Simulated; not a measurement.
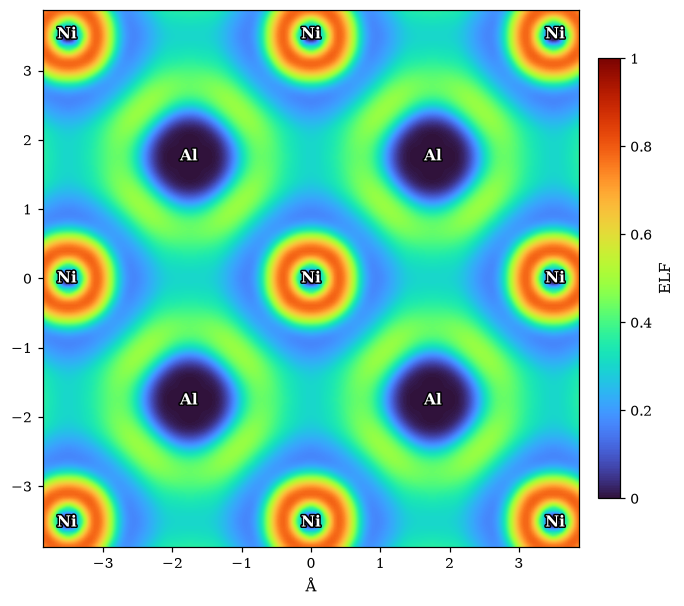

The picture shows: AlNi$_{3}$. Electron localisation function on the (100) plane of the conventional cell.

Space group Pm-3m; a structure from a database of computed crystals, not necessarily the ambient phase; computed pressure about 7 GPa in this cell; spin-polarised.

Level of theory: Kohn-Sham DFT of a periodic cell, PBE, PseudoDojo stringent.

In a pseudopotential calculation such maps are meaningful between the atoms, not at the nuclei.

Describe what can be read from this map.

- Atoms in the plane: Ni and Al.
- Al–Ni (2.49 Å): the ELF is about 0.40 at the midpoint.
- The features right at Ni lie inside the core regions, where the map follows smoothed inner orbitals and isn't to be read closely.

Time and hardware: the PBE band structure behind this took 35 s of wall time on 2 threads of Intel Xeon Platinum 8259CL (Skylake/Cascade Lake). Shared host; development build.
